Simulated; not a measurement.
# MoO2Cl2 (MoCl2O2): inputs that go wrong

3 inputs were typed for MoO2Cl2 (MoCl2O2). Each is run as it stands; the log then has to tell whether the result can be used.

Program: an electronic-structure code, Gaussian basis. Level of theory: the settings change from run to run. These are calculated values, not measurements.

4 further runs of the same task are left out: 4 set aside as unsound or not needed. Runs told in other sessions of the task aren't counted.

### 1 The molecule

The structure was relaxed beforehand with PBE-D4/def2-SVP. Mo takes a core potential in def2 sets; no spin-orbit term is included.

5 atoms, charge 0, spin multiplicity 1.

Atoms are counted from 1 here; the program's logs count them from 0.

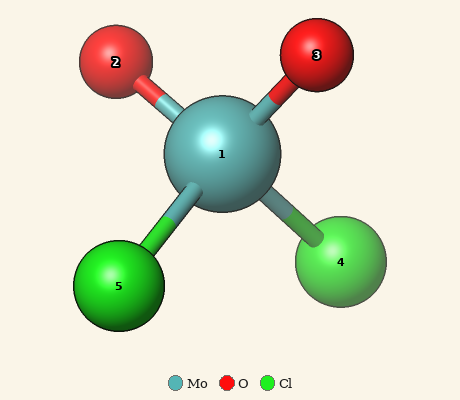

The geometry (molybdenum teal, oxygen red, chlorine green); atoms are numbered from 1 in the order of the file.

### 2 Attempt 1

in.yaml

```yaml
crystal:
  periodic: [false, false, false]
  atoms:
    - {symbol: Mo, position_ang: [0.104881, -0.000403, 0.073388]}
    - {symbol: O, position_ang: [0.169304, -0.018817, 2.180693]}
    - {symbol: O, position_ang: [2.106781, 0.010007, -0.588062]}
    - {symbol: Cl, position_ang: [-1.195776, 2.358909, -0.812449]}
    - {symbol: Cl, position_ang: [-1.185191, -2.349696, -0.853583]}
basis:
  gaussian: {orbitals: def2-TZVP, fitting: {mean_field: cc-pVTZ-jkfit}}
hamiltonian: {xc: {name: PBEsol}, pseudopotentials: {relativity: scalar}}
scf: {lower_state_search: light}
output: {forces: true}
```

Run with:

```sh
> dft run in.yaml --threads 4 --pin off --events-out ev --progress --plain --max-ram 3916MiB
```

Standard output:

```text
Functional definition: PBEsol
  name "PBEsol"
  cite "Perdew et al., Phys. Rev. Lett. 100, 136406 (2008) doi:10.1103/PhysRevLett.100.136406"
  cite "Perdew, Burke & Ernzerhof, Phys. Rev. Lett. 77, 3865 (1996) doi:10.1103/PhysRevLett.77.3865"
  parent pbesol
  exchange = pbesol_x
  correlation = pbesol_c
Error: <dir> the basis set cc-pVTZ-JKFIT has no functions for Mo
```

It took 0.05 s on 4 threads of Arm Neoverse V1, shared host.

What is wrong: The program refused the input. The fitting set named has no entry for an element of this molecule. Cure: leave the fitting key out, or name a set that covers all elements and suits the basis. Its coordinates are also moved off the relaxed structure.

### 3 Attempt 2

in.yaml

```yaml
crystal:
  periodic: [false, false, false]
  atoms:
    - {symbol: Mo, position_ang: [0.083905, -0.000323, 0.058710]}
    - {symbol: O, position_ang: [0.135443, -0.015054, 1.744555]}
    - {symbol: O, position_ang: [1.685425, 0.008006, -0.470449]}
    - {symbol: Cl, position_ang: [-0.956621, 1.887127, -0.649959]}
    - {symbol: D, position_ang: [-0.948152, -1.879757, -0.682866]}
basis:
  gaussian: {orbitals: def2-mTZVP}
total_charge: -1
magnetization: {spin_polarized: true, initial_magnetization: 1}
hamiltonian: {xc: {name: SPW92}}
scf: {omitted_lower_state_checks: [starts]}
output: {forces: true}
```

Same command.

Standard output:

```text
Error: YAML parse error: error: line 8 column 16: `D` is not an element symbol (H … Og, case-exact)
  --> <input>:8:16
   |
 6 |     - {symbol: O, position_ang: [1.685425, 0.008006, -0.470449]}
 7 |     - {symbol: Cl, position_ang: [-0.956621, 1.887127, -0.649959]}
 8 |     - {symbol: D, position_ang: [-0.948152, -1.879757, -0.682866]}
   |                ^ `D` is not an element symbol (H … Og, case-exact)
 9 | basis:
10 |   gaussian: {orbitals: def2-mTZVP}
   |
```

Run time: 0.05 s. Hardware: 4 threads of Arm Neoverse V1, shared host.

What is wrong: Refused before any calculation. An element symbol is wrong. It also asks for charge -1 and multiplicity 2, another species or state than the molecule above. Fix: correct the symbol, and set charge and spin to those of the species named.

### 4 Attempt 3

in.yaml

```yaml
crystal:
  periodic: [false, false, false]
  atoms:
    - {symbol: Mo, position_ang: [0.083905, -0.000323, 0.058710]}
    - {symbol: O, position_ang: [0.135443, -0.015054, 1.744555]}
    - {symbol: O, position_ang: [1.685425, 0.008006, -0.470449]}
    - {symbol: Cl, position_ang: [-0.956621, 1.887127, -0.649959]}
    - {symbol: Cl, position_ang: [-0.948152, -1.879757, -0.682866]}
basis:
  gaussian: {orbitals: def2-TZVPP}
magnetization: {spin_polarized: true, initial_magnetization: 6}
hamiltonian: {xc: {name: B3LYP5}}
output: {forces: true}
```

The command is unchanged.

Standard output:

```text
Functional definition: B3LYP5
  name "B3LYP5"
  cite "Stephens, Devlin, Chabalowski & Frisch, J. Phys. Chem. 98, 11623 (1994) doi:10.1021/j100096a001"
  cite "Becke, Phys. Rev. A 38, 3098 (1988) doi:10.1103/PhysRevA.38.3098"
  cite "Lee, Yang & Parr, Phys. Rev. B 37, 785 (1988) doi:10.1103/PhysRevB.37.785"
  cite "Vosko, Wilk & Nusair, Can. J. Phys. 58, 1200 (1980) doi:10.1139/p80-159"
  parameter a0 = 0.2
  parameter ax = 0.72
  parameter ac = 0.81
  exchange = (1 - a0 - ax)*slater_x + ax*b88_x + a0*exact_x
  correlation = (1 - ac)*vwn5_c + ac*lyp_c
1290 factors; their error is unknown
mean field evaluation 1: about -30952.7724 eV, gradient 7.8e1 eV
mean field evaluation 2: about -30379.8778 eV, gradient 2.8e2 eV
mean field evaluation 4: about -30978.1094 eV, gradient 3.0e1 eV
mean field evaluation 8: about -30984.1249 eV, gradient 5.3e0 eV
mean field evaluation 16: about -30984.3561 eV, gradient 4.7e-2 eV
mean field evaluation 32: about -30984.4868 eV, gradient 8.1e-2 eV
mean field evaluation 64: about -30983.9618 eV, gradient 4.7e0 eV
mean field evaluation 96: about -30984.4690 eV, gradient 3.4e-1 eV
mean field evaluation 128: about -30984.5561 eV, gradient 5.9e-3 eV
Error: SIGTERM received: run cancelled behind 137 evaluations of the mean field
```

Wall time 91 s (4 threads of Arm Neoverse V1, shared host).

What is wrong: The run hit its time limit. The spin is set far too high for this molecule. It asks for 6 unpaired electrons; the ground state has 0. Fix: set initial_magnetization back to that of the ground state.

### 5 How the tries ended

```csv
attempt,level,ended,cause,time
1,PBEsol/def2-TZVP,refused,the fitting set named has no entry for an element of this molecule,0.05 s
2,SPW92/def2-mTZVP,refused,an element symbol is wrong,0.05 s
3,B3LYP5/def2-TZVPP,timeout,the spin is set far too high for this molecule,91 s
```

In words: 2 refused, 1 timeout. A refusal costs next to no computing time.
